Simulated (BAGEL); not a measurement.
# HF/6-31G(d) (density fitting with cc-pvqz-jkfit, spherical functions) run of C4H10 (SMILES CC(C)C)

What is the vertical singlet–triplet gap of C4H10 at HF/6-31G* (density fitting with cc-pvqz-jkfit, spherical functions)? 

The calculation is run with BAGEL 1.2.2.

**Measured values to compare with.**

From NIST CCCBDB, for the gas: dipole moment 0.13 D.

How close the calculation comes is told below.

**1. The system as given**

The species is C4H10 (14 atoms), meant as a singlet with charge 0. SMILES: `CC(C)C`. The coordinates come from a PBE0-D4/def2-TZVP relaxation.

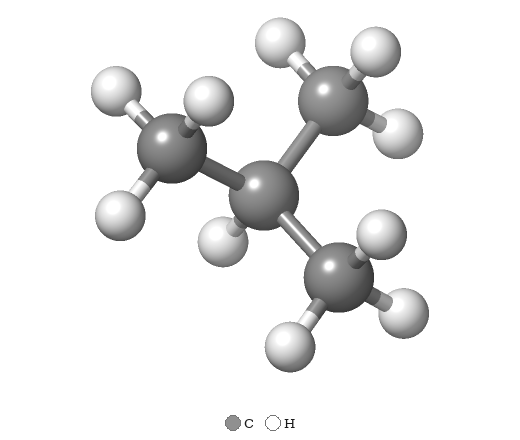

The structure, seen from a chosen angle (carbon grey, hydrogen white).

**2. A single-point energy at HF/6-31G(d) (density fitting with cc-pvqz-jkfit, spherical functions)**

input.json reads:

```json
{ "bagel" : [

{
  "title" : "molecule",
  "basis" : "6-31gs.json",
  "df_basis" : "cc-pvqz-jkfit",
  "angstrom" : "true",
  "geometry" : [
    { "atom" : "C", "xyz" : [      -0.528370,       1.080000,      -0.808920 ] },
    { "atom" : "C", "xyz" : [      -0.330970,      -0.011520,       0.232700 ] },
    { "atom" : "C", "xyz" : [       0.860230,       0.298630,       1.127250 ] },
    { "atom" : "C", "xyz" : [      -0.175300,      -1.373170,      -0.428410 ] },
    { "atom" : "H", "xyz" : [      -1.399880,       0.879150,      -1.437500 ] },
    { "atom" : "H", "xyz" : [      -0.669220,       2.057790,      -0.340860 ] },
    { "atom" : "H", "xyz" : [       0.345540,       1.148760,      -1.465090 ] },
    { "atom" : "H", "xyz" : [      -1.228540,      -0.042820,       0.863800 ] },
    { "atom" : "H", "xyz" : [       1.782960,       0.340450,       0.539160 ] },
    { "atom" : "H", "xyz" : [       0.991830,      -0.466790,       1.896530 ] },
    { "atom" : "H", "xyz" : [       0.742690,       1.262900,       1.628620 ] },
    { "atom" : "H", "xyz" : [      -0.061790,      -2.167040,       0.314470 ] },
    { "atom" : "H", "xyz" : [       0.711290,      -1.390300,      -1.070820 ] },
    { "atom" : "H", "xyz" : [      -1.040470,      -1.616040,      -1.050900 ] }
  ]
},

{ "title" : "hf" },

{ "title" : "print", "file" : "orbitals.molden", "orbitals" : "true" }

]}
```

The basis set 6-31G* is read from a file made from the Basis Set Exchange's data (not shown).

On the command line:

```bash
BAGEL_NUM_THREADS=1 BAGEL input.json > input.out
```

Standard output:

```text
* using 1 threads per process

  ===============================================================
  ===============================================================

  *** Geometry ***

  { "atom" : "C", "xyz" : [     -0.998475,      2.040904,     -1.528637 ] },
  { "atom" : "C", "xyz" : [     -0.625443,     -0.021770,      0.439739 ] },
  { "atom" : "C", "xyz" : [      1.625599,      0.564329,      2.130194 ] },
  { "atom" : "C", "xyz" : [     -0.331269,     -2.594915,     -0.809578 ] },
  { "atom" : "H", "xyz" : [     -2.645390,      1.661353,     -2.716481 ] },
  { "atom" : "H", "xyz" : [     -1.264643,      3.888660,     -0.644132 ] },
  { "atom" : "H", "xyz" : [      0.652976,      2.170842,     -2.768619 ] },
  { "atom" : "H", "xyz" : [     -2.321604,     -0.080918,      1.632345 ] },
  { "atom" : "H", "xyz" : [      3.369306,      0.643357,      1.018865 ] },
  { "atom" : "H", "xyz" : [      1.874287,     -0.882105,      3.583922 ] },
  { "atom" : "H", "xyz" : [      1.403481,      2.386535,      3.077646 ] },
  { "atom" : "H", "xyz" : [     -0.116766,     -4.095112,      0.594262 ] },
  { "atom" : "H", "xyz" : [      1.344143,     -2.627286,     -2.023557 ] },
  { "atom" : "H", "xyz" : [     -1.966203,     -3.053873,     -1.985913 ] },

  Number of auxiliary basis functions:      934

  Since a DF basis is specified, we compute 2- and 3-index integrals:
    o Being stored without compression. Storage requirement is 0.043 GB

  Number of basis functions:       76
  Number of electrons      :       34

    * METHOD: MOLECULE                             1.73

  *** RHF ***

  === Nuclear Repulsion ===
   135.0658271469

      * DIIS with orbital gradients will be used.

  === RHF iteration (6-31gs.json) ===
      0       -157.16928847          0.01649395           0.19
      1       -157.28136998          0.00562978           0.19
      2       -157.29610262          0.00185746           0.19
      3       -157.29758269          0.00020693           0.19
      4       -157.29760528          0.00005365           0.19
      5       -157.29760701          0.00000764           0.19
      6       -157.29760706          0.00000202           0.19
      7       -157.29760707          0.00000057           0.19
      8       -157.29760707          0.00000007           0.19
      9       -157.29760707          0.00000003           0.19
     10       -157.29760707          0.00000001           0.19
    * SCF iteration converged.

    * Permanent dipole moment:
           (    0.031807,     0.001111,    -0.022364) a.u.

    * METHOD: HF                                   2.47

    * METHOD: PRINT                                0.03

  ===============================================================
```

Run time: 4.5 s. Hardware: 1 thread of Arm Neoverse N1, shared host; peak memory 0.17 GiB.

**3. The triplet, same level**

hf.json reads:

```json
{ "bagel" : [

{
  "title" : "molecule",
  "basis" : "6-31gs.json",
  "df_basis" : "cc-pvqz-jkfit",
  "angstrom" : true,
  "geometry" : [
    { "atom" : "C", "xyz" : [   -0.528370,    1.080000,   -0.808920 ] },
    { "atom" : "C", "xyz" : [   -0.330970,   -0.011520,    0.232700 ] },
    { "atom" : "C", "xyz" : [    0.860230,    0.298630,    1.127250 ] },
    { "atom" : "C", "xyz" : [   -0.175300,   -1.373170,   -0.428410 ] },
    { "atom" : "H", "xyz" : [   -1.399880,    0.879150,   -1.437500 ] },
    { "atom" : "H", "xyz" : [   -0.669220,    2.057790,   -0.340860 ] },
    { "atom" : "H", "xyz" : [    0.345540,    1.148760,   -1.465090 ] },
    { "atom" : "H", "xyz" : [   -1.228540,   -0.042820,    0.863800 ] },
    { "atom" : "H", "xyz" : [    1.782960,    0.340450,    0.539160 ] },
    { "atom" : "H", "xyz" : [    0.991830,   -0.466790,    1.896530 ] },
    { "atom" : "H", "xyz" : [    0.742690,    1.262900,    1.628620 ] },
    { "atom" : "H", "xyz" : [   -0.061790,   -2.167040,    0.314470 ] },
    { "atom" : "H", "xyz" : [    0.711290,   -1.390300,   -1.070820 ] },
    { "atom" : "H", "xyz" : [   -1.040470,   -1.616040,   -1.050900 ] }
  ]
},
{
  "title" : "uhf",
  "nopen" : 2
},
{
  "title" : "print",
  "file" : "orbitals.molden",
  "orbitals" : true
}

]}
```

The basis set 6-31G* is read from a file made from the Basis Set Exchange's data (not shown).

On the command line:

```bash
BAGEL_NUM_THREADS=1 BAGEL hf.json > hf.out
```

Standard output:

```text
* using 1 threads per process

  ===============================================================
  ===============================================================

  *** Geometry ***

  { "atom" : "C", "xyz" : [     -0.998475,      2.040904,     -1.528637 ] },
  { "atom" : "C", "xyz" : [     -0.625443,     -0.021770,      0.439739 ] },
  { "atom" : "C", "xyz" : [      1.625599,      0.564329,      2.130194 ] },
  { "atom" : "C", "xyz" : [     -0.331269,     -2.594915,     -0.809578 ] },
  { "atom" : "H", "xyz" : [     -2.645390,      1.661353,     -2.716481 ] },
  { "atom" : "H", "xyz" : [     -1.264643,      3.888660,     -0.644132 ] },
  { "atom" : "H", "xyz" : [      0.652976,      2.170842,     -2.768619 ] },
  { "atom" : "H", "xyz" : [     -2.321604,     -0.080918,      1.632345 ] },
  { "atom" : "H", "xyz" : [      3.369306,      0.643357,      1.018865 ] },
  { "atom" : "H", "xyz" : [      1.874287,     -0.882105,      3.583922 ] },
  { "atom" : "H", "xyz" : [      1.403481,      2.386535,      3.077646 ] },
  { "atom" : "H", "xyz" : [     -0.116766,     -4.095112,      0.594262 ] },
  { "atom" : "H", "xyz" : [      1.344143,     -2.627286,     -2.023557 ] },
  { "atom" : "H", "xyz" : [     -1.966203,     -3.053873,     -1.985913 ] },

  Number of auxiliary basis functions:      934

  Since a DF basis is specified, we compute 2- and 3-index integrals:
    o Being stored without compression. Storage requirement is 0.043 GB

  Number of basis functions:       76
  Number of electrons      :       34

    * METHOD: MOLECULE                             1.83

  *** Open-shell HF ***

  === Nuclear Repulsion ===
   135.0658271469

      * DIIS with orbital gradients will be used.

  === UHF iteration (6-31gs.json) ===
      0       -156.74619809          0.02864362           0.38
      1       -156.85876749          0.01062050           0.38
      2       -156.87631500          0.00452650           0.38
      3       -156.88291865          0.00283028           0.38
      4       -156.88962172          0.00227842           0.38
      5       -156.90418724          0.00211569           0.38
      6       -156.90990352          0.00139061           0.38
      7       -156.91291471          0.00140477           0.38
      8       -156.91513431          0.00158693           0.38
      9       -156.91581492          0.00020745           0.38
     10       -156.91582992          0.00004486           0.38
     11       -156.91583232          0.00000998           0.38
     12       -156.91583303          0.00000511           0.38
     13       -156.91583326          0.00000197           0.38
     14       -156.91583334          0.00000066           0.37
     15       -156.91583336          0.00000025           0.38
     16       -156.91583336          0.00000013           0.38
     17       -156.91583336          0.00000005           0.38
     18       -156.91583336          0.00000001           0.38
     19       -156.91583336          0.00000001           0.38
    * SCF iteration converged.

    * S^2 (UHF) is 2.0091

    * Permanent dipole moment:
           (   -1.108039,    -0.038637,     0.779085) a.u.

    * METHOD: UHF                                  7.96

    * METHOD: PRINT                                0.03

  ===============================================================
```

Run time: 10 s. Hardware: 1 thread of Arm Neoverse N1, shared host; peak memory 0.17 GiB.

**4. Results**

At HF/6-31G* (density fitting with cc-pvqz-jkfit, spherical functions):

```
                                        quantity          value
                           singlet: total energy  -157.29761 Eh
                          singlet: dipole moment         0.10 D
                            singlet: HOMO energy      -12.42 eV
                            singlet: LUMO energy        6.05 eV
                          singlet: HOMO–LUMO gap       18.47 eV
                           triplet: total energy  -156.91583 Eh
                          triplet: dipole moment         3.44 D
                                   triplet: ⟨S²⟩          2.009
vertical energy of the triplet above the singlet      10.389 eV
```

At this shape the triplet lies 10.39 eV (240 kcal/mol) above the singlet. At HF/6-31G*: The measured dipole moment is 0.13 D (NIST CCCBDB); the computed value is 0.03 D (24 %) too low.
